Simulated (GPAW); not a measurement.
System: rocksalt PbTe, space group Fm-3m, 2 atoms in the primitive cell, volume scaled by a factor 0.96; cubic a = 6.375 Å. Starting point: LDA, the program's PAW data sets (release 1.2.1) made for this functional, other valence, no spin polarisation, no spin-orbit coupling, 4×4×4 k mesh, 400 eV cutoff, Fermi-Dirac smearing of 0.001 eV (GPAW). Many-body step: G0W0 with response cutoff 200 eV, frequency model plasmon pole and response bands 415, extrapolated in the response cutoff.

In LDA the smallest gap over these k points is 0.48 eV, with direct gaps of 0.48 eV at L and 5.56 eV at Γ.

What does G0W0 give?

Over the k points that were corrected, the smallest gap goes from 0.48 eV in LDA (direct at L) to 0.73 eV in G0W0 (direct at L), a change of +0.25 eV (+50 %). Counted from the valence top, the lowest empty level moves by +0.25 eV at L and +0.35 eV at Γ: a spread of 0.10 eV on a mean of 0.30 eV, so one scissor shift describes this level only roughly. The top filled level also moves against the valence top, by −0.18 eV at Γ. The quasiparticle weight (renormalisation factor) lies between 0.77 and 0.80 for the top filled and first empty levels.

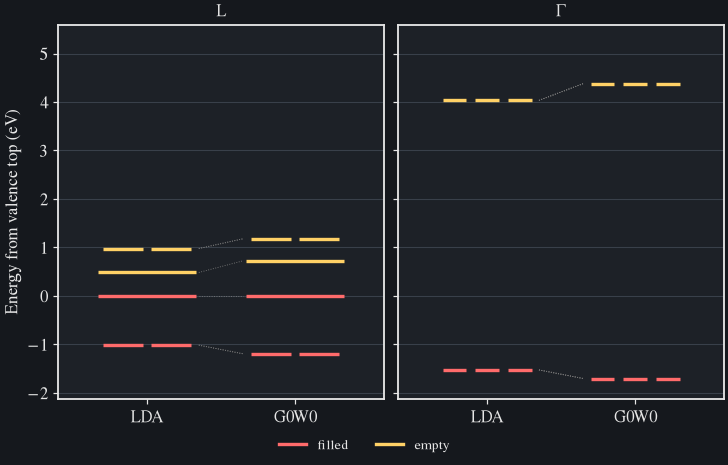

Levels at L and Γ in LDA and in G0W0, each set counted from its own valence top. Degenerate partners of corrected states are drawn at the same energy.

```csv
k point,LDA direct gap (eV),G0W0 direct gap (eV)
L,0.48,0.73
Γ,5.56,6.09
```

The k mesh is coarse (spacing up to 0.43 Å⁻¹), so the values aren't converged. The quasiparticle gap is taken among the few k points that were corrected. The long-wavelength limit can be off by a per cent or two. Spin-orbit coupling is left out, which matters for Pb and Te. The mesh is finite, so these values aren't fully converged.

Cost: the GPAW run behind this (2 atoms in its input) needed 55 min (wall time) on one thread of Arm Neoverse N1. The host was shared, so the time is rough.
